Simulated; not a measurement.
## Molecular dynamics, with input and output: B$_{2}$SiH$_{4}$S

The run: molecular dynamics of B$_{2}$SiH$_{4}$S. Method and program: RKS revPBE/6-31G*.

The geometry comes from this level: PBE0-D4/def2-TZVP. Figures and captions count atoms from 1; the log counts them from 0 in places.

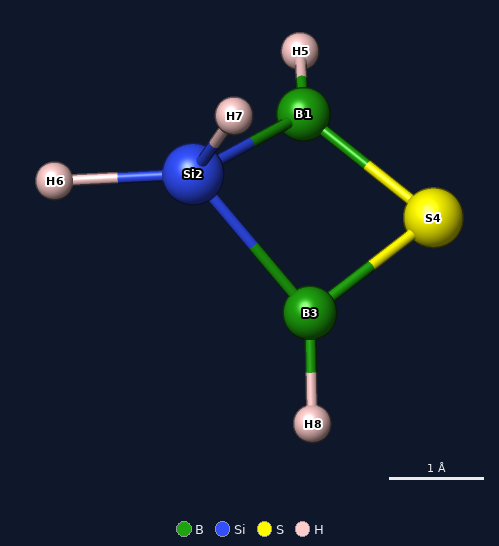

**Figure 1.** The structure as given in the input (ball-and-stick view, seen at a tilt; atoms are numbered from 1 in the order of the input). Bond lengths as drawn: B–H 1.19 Å, B–S 1.81 Å, B–Si 2.00 Å and H–Si 1.49 Å.

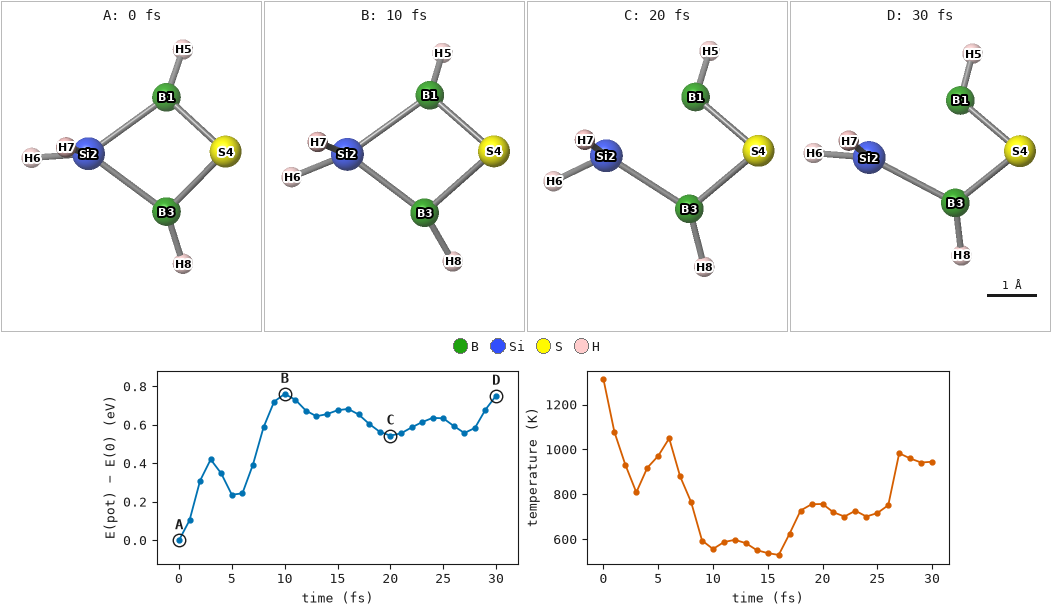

**Figure 2.** Frames of the molecular dynamics (ball-and-stick, seen on its broad side) above the curves, on which the letters mark them. The trajectory kept here has 31 frames over 30 fs. The temperature starts at 1312 K, ranges from 530 to 1312 K and averages 755 K over the second half. The potential energy ends 0.751 eV above its first value. After an unweighted best fit of the last frame on the first, the root-mean-square displacement is 0.16 Å.

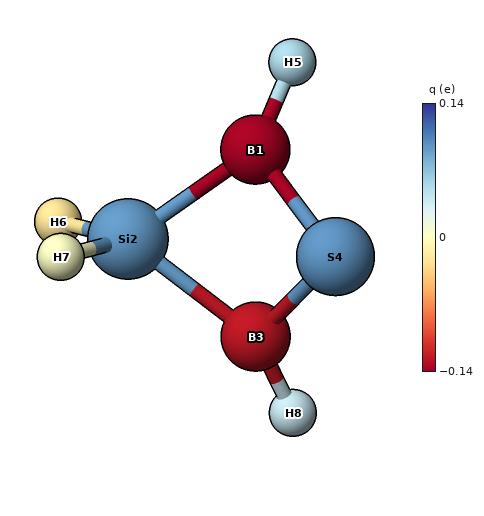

**Figure 3.** Mulliken charges, as the colour of each atom (ball-and-stick view, seen at a tilt; atoms are numbered from 1 in the order of the input). By element: B −0.14 to −0.12, Si +0.09, S +0.09 and H −0.02 to +0.05 e.

The input and output of the run follow.

## The input
```yaml
crystal:
  periodic: [false, false, false]
  atoms:
    - {symbol: B, position_ang: [-0.855585, 0.488680, -0.859461]}
    - {symbol: Si, position_ang: [0.695553, 0.667740, 0.388158]}
    - {symbol: B, position_ang: [0.080281, -1.232494, 0.460171]}
    - {symbol: S, position_ang: [-0.690576, -1.285875, -1.176891]}
    - {symbol: H, position_ang: [-1.806432, 1.097880, -1.239794]}
    - {symbol: H, position_ang: [0.771831, 1.597856, 1.547200]}
    - {symbol: H, position_ang: [1.949107, 0.737922, -0.409316]}
    - {symbol: H, position_ang: [-0.051979, -2.128808, 1.234132]}
basis:
  gaussian: {orbitals: "6-31G*"}
hamiltonian: {xc: {name: revPBE}}
md: {timestep: 1 fs, n_steps: 30, ensemble: nvt_langevin, temperature: 1500, initial_velocities: maxwell_boltzmann, friction: 0.01, seed: 545}
```

Launched with:
```bash
dft run in.yaml --threads 2 --pin off --events-out ev --progress --plain --max-ram 4352MiB
```

## Output
```
Functional definition: revPBE
  name "revPBE"
  cite "Zhang & Yang, Phys. Rev. Lett. 80, 890 (1998) doi:10.1103/PhysRevLett.80.890"
  cite "Perdew, Burke & Ernzerhof, Phys. Rev. Lett. 77, 3865 (1996) doi:10.1103/PhysRevLett.77.3865"
  parameter kappa = 1.245
  parameter beta = 0.06672455060314922
  exchange = pbe_x(kappa = kappa, mu = beta*pi^2/3)
  correlation = pbe_c(beta = beta)
874 factors; their error is unknown
mean field evaluation 1: about -20123.3039 eV, gradient 2.5e1 eV
mean field evaluation 2: about -20120.2480 eV, gradient 4.0e1 eV
mean field evaluation 4: about -20125.6010 eV, gradient 2.4e0 eV
mean field evaluation 8: about -20125.6207 eV, gradient 2.0e-2 eV
mean field evaluation 16: about -20125.5388 eV, gradient 5.1e-5 eV
mean field -20125.53876400 eV, -739.5999079969 hartree, gradient 5.1e-5 eV, S^2 0.000000; 0 other end points of the search recorded, 0 dependent functions left out
the calculation of the forces begins
reference -20125.53880712 eV, -739.5999095814 hartree; 22, 22 occupied and 54, 54 virtual orbitals, 874 factors
md step     0: t =     0.00 fs  T =  1312.5 K  F+E_penalty+E_count = -20125.53876400 eV  E_kin = 1.357230 eV  (27 SCF iters)
these checks for a lower state are left out or cut short: starts, cluster_reference, orbital_swaps, neighbouring_geometries, increment
874 factors; their error is unknown
mean field -20125.43465558 eV, -739.5960820831 hartree, gradient 2.0e-5 eV, S^2 0.000000; 0 other end points of the search recorded, 0 dependent functions left out
the calculation of the forces begins
reference -20125.43469858 eV, -739.5960836633 hartree; 22, 22 occupied and 54, 54 virtual orbitals, 874 factors
md step     1: t =     1.00 fs  T =  1077.6 K  F+E_penalty+E_count = -20125.43465558 eV  E_kin = 1.114320 eV  (30 SCF iters)
[... from here on the SCF iterations and repeated set-up lines of each step are left out, up to the last step ...]
md step     2: t =     2.00 fs  T =   931.6 K  F+E_penalty+E_count = -20125.22847252 eV  E_kin = 0.963298 eV  (29 SCF iters)
md step     3: t =     3.00 fs  T =   808.9 K  F+E_penalty+E_count = -20125.11830541 eV  E_kin = 0.836485 eV  (30 SCF iters)
md step     4: t =     4.00 fs  T =   918.2 K  F+E_penalty+E_count = -20125.19139398 eV  E_kin = 0.949516 eV  (30 SCF iters)
md step     5: t =     5.00 fs  T =   971.3 K  F+E_penalty+E_count = -20125.30186104 eV  E_kin = 1.004414 eV  (30 SCF iters)
md step     6: t =     6.00 fs  T =  1049.5 K  F+E_penalty+E_count = -20125.29467617 eV  E_kin = 1.085301 eV  (29 SCF iters)
md step     7: t =     7.00 fs  T =   879.8 K  F+E_penalty+E_count = -20125.14521974 eV  E_kin = 0.909746 eV  (29 SCF iters)
md step     8: t =     8.00 fs  T =   766.0 K  F+E_penalty+E_count = -20124.95136588 eV  E_kin = 0.792128 eV  (31 SCF iters)
md step     9: t =     9.00 fs  T =   594.5 K  F+E_penalty+E_count = -20124.81818988 eV  E_kin = 0.614796 eV  (31 SCF iters)
md step    10: t =    10.00 fs  T =   556.7 K  F+E_penalty+E_count = -20124.77772566 eV  E_kin = 0.575621 eV  (31 SCF iters)
md step    11: t =    11.00 fs  T =   587.6 K  F+E_penalty+E_count = -20124.80752160 eV  E_kin = 0.607644 eV  (30 SCF iters)
md step    12: t =    12.00 fs  T =   597.6 K  F+E_penalty+E_count = -20124.86420729 eV  E_kin = 0.617924 eV  (29 SCF iters)
md step    13: t =    13.00 fs  T =   582.7 K  F+E_penalty+E_count = -20124.89368272 eV  E_kin = 0.602550 eV  (29 SCF iters)
md step    14: t =    14.00 fs  T =   551.4 K  F+E_penalty+E_count = -20124.88291477 eV  E_kin = 0.570220 eV  (30 SCF iters)
md step    15: t =    15.00 fs  T =   538.4 K  F+E_penalty+E_count = -20124.86268011 eV  E_kin = 0.556739 eV  (29 SCF iters)
md step    16: t =    16.00 fs  T =   530.3 K  F+E_penalty+E_count = -20124.85577519 eV  E_kin = 0.548330 eV  (30 SCF iters)
md step    17: t =    17.00 fs  T =   625.6 K  F+E_penalty+E_count = -20124.88451519 eV  E_kin = 0.646938 eV  (28 SCF iters)
md step    18: t =    18.00 fs  T =   728.1 K  F+E_penalty+E_count = -20124.93382380 eV  E_kin = 0.752901 eV  (27 SCF iters)
md step    19: t =    19.00 fs  T =   755.9 K  F+E_penalty+E_count = -20124.97482398 eV  E_kin = 0.781685 eV  (29 SCF iters)
md step    20: t =    20.00 fs  T =   757.2 K  F+E_penalty+E_count = -20124.99449119 eV  E_kin = 0.783013 eV  (30 SCF iters)
md step    21: t =    21.00 fs  T =   720.1 K  F+E_penalty+E_count = -20124.98294064 eV  E_kin = 0.744643 eV  (30 SCF iters)
md step    22: t =    22.00 fs  T =   701.3 K  F+E_penalty+E_count = -20124.95230793 eV  E_kin = 0.725242 eV  (30 SCF iters)
md step    23: t =    23.00 fs  T =   727.0 K  F+E_penalty+E_count = -20124.92440557 eV  E_kin = 0.751807 eV  (29 SCF iters)
md step    24: t =    24.00 fs  T =   701.3 K  F+E_penalty+E_count = -20124.90236917 eV  E_kin = 0.725249 eV  (29 SCF iters)
md step    25: t =    25.00 fs  T =   716.6 K  F+E_penalty+E_count = -20124.90439666 eV  E_kin = 0.741049 eV  (29 SCF iters)
md step    26: t =    26.00 fs  T =   751.6 K  F+E_penalty+E_count = -20124.94449358 eV  E_kin = 0.777228 eV  (30 SCF iters)
md step    27: t =    27.00 fs  T =   983.1 K  F+E_penalty+E_count = -20124.98084251 eV  E_kin = 1.016648 eV  (29 SCF iters)
md step    28: t =    28.00 fs  T =   959.9 K  F+E_penalty+E_count = -20124.95482848 eV  E_kin = 0.992623 eV  (29 SCF iters)
md step    29: t =    29.00 fs  T =   941.9 K  F+E_penalty+E_count = -20124.85925531 eV  E_kin = 0.973988 eV  (29 SCF iters)
these checks for a lower state are left out or cut short: starts, cluster_reference, orbital_swaps, neighbouring_geometries, increment
874 factors; their error is unknown
mean field -20124.78750329 eV, -739.5722996751 hartree, gradient 2.1e-5 eV, S^2 0.000000; 0 other end points of the search recorded, 0 dependent functions left out
the calculation of the forces begins
reference -20124.78754657 eV, -739.5723012656 hartree; 22, 22 occupied and 54, 54 virtual orbitals, 874 factors
874 factors; their error is unknown
mean field evaluation 256: about -20124.8662 eV, gradient 5.9e-2 eV
mean field -20124.78750329 eV, -739.5722996751 hartree, gradient 2.0e-5 eV, S^2 0.000000; 1 other end points of the search recorded, 0 dependent functions left out
the calculation of the forces begins
reference -20124.78754657 eV, -739.5723012656 hartree; 22, 22 occupied and 54, 54 virtual orbitals, 874 factors
md step    30: t =    30.00 fs  T =   945.1 K  F+E_penalty+E_count = -20124.78750329 eV  E_kin = 0.977349 eV  (28 SCF iters)
Total energy: -20124.78754657 eV, -739.5723012656 hartree
Atom 0 at    -0.843989     0.346941    -0.942003 Å, force     3.077754    -0.150470     2.047363 eV/Å
Atom 1 at     0.715844     0.825108     0.570213 Å, force    -1.237533    -0.153287    -1.149345 eV/Å
Atom 2 at     0.104933    -1.065951     0.327595 Å, force     1.056610     0.266109     1.728808 eV/Å
Atom 3 at    -0.580506    -1.364278    -1.278950 Å, force     0.198354    -0.857733    -1.141610 eV/Å
Atom 4 at    -1.642967     0.909912    -1.420760 Å, force    -2.864391     1.883598    -1.323769 eV/Å
Atom 5 at     0.501174     1.878372     1.654977 Å, force     0.011010    -0.520547    -0.203961 eV/Å
Atom 6 at     1.885063     1.112070    -0.273010 Å, force     0.384366     0.256587    -0.366292 eV/Å
Atom 7 at     0.057676    -1.817195     1.231678 Å, force    -0.626170    -0.724256     0.408807 eV/Å
Dipole moment:    -0.050431     0.006725    -0.001383 e Å
```

## Trajectory as extended XYZ (Å, eV, eV/Å), 12 of the 31 frames kept, from step=0 to step=30
```
8
Properties=species:S:1:pos:R:3:forces:R:3 step=0 time_fs=0.0 energy=-20125.53876 temperature=1312.5
B    -0.8556    0.4887   -0.8595    0.0356   0.3038   0.0371
Si    0.6956    0.6677    0.3882    0.0329   0.1551   0.1790
B     0.0803   -1.2325    0.4602    0.1834   0.0319   0.2455
S    -0.6906   -1.2859   -1.1769   -0.2568  -0.6567  -0.6743
H    -1.8064    1.0979   -1.2398   -0.2366   0.1363  -0.0602
H     0.7718    1.5979    1.5472    0.0511   0.1990   0.2233
H     1.9491    0.7379   -0.4093    0.2475   0.0246  -0.1435
H    -0.0520   -2.1288    1.2341   -0.0570  -0.1941   0.1931
8
Properties=species:S:1:pos:R:3:forces:R:3 step=3 time_fs=3.0 energy=-20125.11830 temperature=808.9
B    -0.8509    0.4925   -0.8985    3.1167  -2.1820   1.3510
Si    0.6947    0.6902    0.4036   -1.8238   0.0022   1.3560
B     0.1212   -1.2122    0.4915   -0.4667   0.3850  -1.2297
S    -0.6965   -1.3168   -1.1943    0.2651   0.2811   0.1441
H    -1.7529    1.0431   -1.1276   -3.2008   1.9770  -1.0596
H     0.8235    1.5558    1.6271   -0.1713   0.1099   0.0037
H     1.8882    0.7978   -0.2881    2.2812   0.1400  -1.4203
H    -0.1540   -2.0999    1.1906   -0.0005  -0.7133   0.8547
8
Properties=species:S:1:pos:R:3:forces:R:3 step=5 time_fs=5.0 energy=-20125.30186 temperature=971.3
B    -0.8377    0.4930   -0.9201    0.9480  -1.1836   0.9969
Si    0.6977    0.7077    0.4169   -0.7509   0.0473   0.7691
B     0.1430   -1.1978    0.5046   -1.0660  -0.6350  -0.9802
S    -0.6984   -1.3386   -1.2066    0.4744   0.8440   0.4856
H    -1.8190    1.0822   -1.0833   -0.9935   0.6011  -0.5497
H     0.8465    1.5327    1.6787   -0.2582   0.0621  -0.1711
H     1.9378    0.8483   -0.2825    1.2541   0.0418  -0.8056
H    -0.2133   -2.1258    1.1954    0.3922   0.2224   0.2550
8
Properties=species:S:1:pos:R:3:forces:R:3 step=8 time_fs=8.0 energy=-20124.95137 temperature=766.0
B    -0.8170    0.4895   -0.9440   -1.8337   0.1205   0.9249
Si    0.7039    0.7381    0.4385    1.3504  -0.0294  -0.9026
B     0.1578   -1.1697    0.5234   -1.5741  -1.7513  -0.7218
S    -0.6968   -1.3634   -1.2245    0.6860   1.4065   0.9224
H    -1.9585    1.1477   -1.0437    1.8043  -1.0236  -0.2927
H     0.8954    1.4699    1.7302   -0.2973   0.3258   0.0140
H     2.0612    0.9547   -0.3544   -0.9583  -0.3101   0.5164
H    -0.2580   -2.1488    1.2396    0.8227   1.2617  -0.4605
8
Properties=species:S:1:pos:R:3:forces:R:3 step=11 time_fs=11.0 energy=-20124.80752 temperature=587.6
B    -0.8141    0.4849   -0.9653   -1.5529  -0.1615   1.3215
Si    0.7151    0.7649    0.4607    1.4570  -0.3129  -1.3073
B     0.1588   -1.1503    0.5453   -1.0985  -1.1012  -1.5013
S    -0.6878   -1.3851   -1.2344    0.7753   1.7664   1.2008
H    -1.9477    1.1260   -1.0199    1.6006  -0.8875  -0.4551
H     0.9185    1.3865    1.8137   -0.2860   0.4414  -0.1250
H     2.0945    1.0122   -0.3819   -1.3306  -0.3958   0.8662
H    -0.1976   -2.1042    1.2406    0.4351   0.6511   0.0001
8
Properties=species:S:1:pos:R:3:forces:R:3 step=14 time_fs=14.0 energy=-20124.88291 temperature=551.4
B    -0.8181    0.4761   -0.9798    0.9032  -1.5024   1.6587
Si    0.7317    0.7854    0.4841    0.3297  -0.8540  -1.0069
B     0.1545   -1.1467    0.5505   -0.2601   0.7992  -2.8269
S    -0.6766   -1.4005   -1.2446    0.8398   1.8971   1.3956
H    -1.8338    1.0436   -1.0556   -0.7820   0.4877  -0.6294
H     0.9323    1.3462    1.8738   -0.2808   0.4546  -0.2710
H     2.0220    1.0093   -0.3453   -0.5006  -0.2257   0.4676
H    -0.0976   -2.0403    1.2209   -0.2493  -1.0566   1.2124
8
Properties=species:S:1:pos:R:3:forces:R:3 step=16 time_fs=16.0 energy=-20124.85577 temperature=530.3
B    -0.8207    0.4636   -0.9834    2.1593  -2.0695   1.8274
Si    0.7387    0.7977    0.5001   -1.0164  -1.2334  -0.5006
B     0.1492   -1.1403    0.5347   -0.2157   0.3179  -2.2837
S    -0.6716   -1.4061   -1.2528    0.8816   1.8120   1.4856
H    -1.7966    0.9987   -1.1063   -2.0287   1.2152  -0.7577
H     0.9115    1.3324    1.9020   -0.2408   0.4746  -0.2678
H     1.9404    1.0095   -0.3147    0.6522   0.0057  -0.2023
H    -0.0396   -2.0414    1.2570   -0.1915  -0.5226   0.6992
8
Properties=species:S:1:pos:R:3:forces:R:3 step=19 time_fs=19.0 energy=-20124.97482 temperature=755.9
B    -0.8189    0.4219   -0.9820    0.1923  -0.2837   1.3459
Si    0.7387    0.8137    0.5236   -1.9794  -1.4743  -0.3667
B     0.1364   -1.1223    0.4938    0.0541  -1.1953  -0.5196
S    -0.6591   -1.4029   -1.2627    0.8870   1.2202   1.3920
H    -1.8386    0.9934   -1.2279   -0.1075   0.1751  -0.3097
H     0.8618    1.3757    1.9076   -0.2104   0.4403  -0.1201
H     1.8854    1.0416   -0.2909    1.3750   0.1887  -0.7069
H     0.0540   -2.0736    1.3215   -0.2112   0.9290  -0.7150
8
Properties=species:S:1:pos:R:3:forces:R:3 step=22 time_fs=22.0 energy=-20124.95231 temperature=701.3
B    -0.8145    0.3746   -0.9701   -1.3987   1.8600   0.5906
Si    0.7285    0.8230    0.5454   -0.4568  -1.0792  -1.6851
B     0.1228   -1.1084    0.4513    0.6932  -1.2749   0.4627
S    -0.6421   -1.3945   -1.2647    0.7539   0.3542   0.9566
H    -1.8614    1.0523   -1.3430    1.3990  -0.9583   0.3763
H     0.8175    1.4765    1.8877   -0.2261   0.2858  -0.0705
H     1.9353    1.1195   -0.3446   -0.2553  -0.1509   0.3762
H     0.1336   -2.0348    1.3355   -0.5092   0.9633  -1.0066
8
Properties=species:S:1:pos:R:3:forces:R:3 step=25 time_fs=25.0 energy=-20124.90440 temperature=716.6
B    -0.8189    0.3421   -0.9599   -1.3265   2.9263   0.2606
Si    0.7188    0.8241    0.5586    0.1167  -0.4431  -1.7994
B     0.1044   -1.0985    0.4077    1.1613  -0.0667   0.3734
S    -0.6231   -1.3833   -1.2681    0.5819  -0.5273   0.2526
H    -1.8083    1.0590   -1.4277    1.2737  -1.1083   0.6463
H     0.7374    1.6289    1.8583   -0.2232  -0.1913  -0.4830
H     1.9616    1.1678   -0.3607   -0.8911  -0.2978   0.7259
H     0.1611   -1.9230    1.2769   -0.6928  -0.2918   0.0236
8
Properties=species:S:1:pos:R:3:forces:R:3 step=27 time_fs=27.0 energy=-20124.98084 temperature=983.1
B    -0.8275    0.3371   -0.9531   -0.0509   2.2146   0.6378
Si    0.7154    0.8238    0.5656   -0.0705  -0.1955  -1.6920
B     0.1006   -1.0877    0.3785    1.1931   0.5769   0.3167
S    -0.6076   -1.3755   -1.2731    0.4936  -0.8106  -0.2103
H    -1.7264    0.9963   -1.4378    0.0274  -0.2050   0.1999
H     0.6535    1.7327    1.8027   -0.1463  -0.4056  -0.4968
H     1.9469    1.1576   -0.3364   -0.7381  -0.1784   0.5359
H     0.1374   -1.8568    1.2487   -0.7084  -0.9964   0.7088
8
Properties=species:S:1:pos:R:3:forces:R:3 step=30 time_fs=30.0 energy=-20124.78750 temperature=945.1
B    -0.8440    0.3469   -0.9420    3.0778  -0.1505   2.0474
Si    0.7158    0.8251    0.5702   -1.2375  -0.1533  -1.1493
B     0.1049   -1.0660    0.3276    1.0566   0.2661   1.7288
S    -0.5805   -1.3643   -1.2790    0.1984  -0.8577  -1.1416
H    -1.6430    0.9099   -1.4208   -2.8644   1.8836  -1.3238
H     0.5012    1.8784    1.6550    0.0110  -0.5205  -0.2040
H     1.8851    1.1121   -0.2730    0.3844   0.2566  -0.3663
H     0.0577   -1.8172    1.2317   -0.6262  -0.7243   0.4088
```

## Key numbers

```tsv
quantity	value
outcome	finished
mean temperature over the second half	755 K
trajectory	30 steps, 30 fs
ensemble	nvt_langevin
temperature in the input	1500 K
time step	1 fs
potential energy (last step)	−20124.7875 eV
SCF solution under orbital rotations (last step)	stable
largest force (length of the vector) (last step)	3.700 eV/Å
dipole moment (last step)	0.24 D
hardware	2 threads of Arm Neoverse V1, 23 GiB of memory available, shared host
wall time	40 s (CPU time 76 s)
peak memory	0.14 GiB
```

## Remarks

So short a trajectory is not equilibrated. The logged temperature at the start can lie below the typed one, since it is counted over all degrees of freedom. The temperature stays far from the 1500 K of the thermostat over the second half: the run isn't equilibrated.
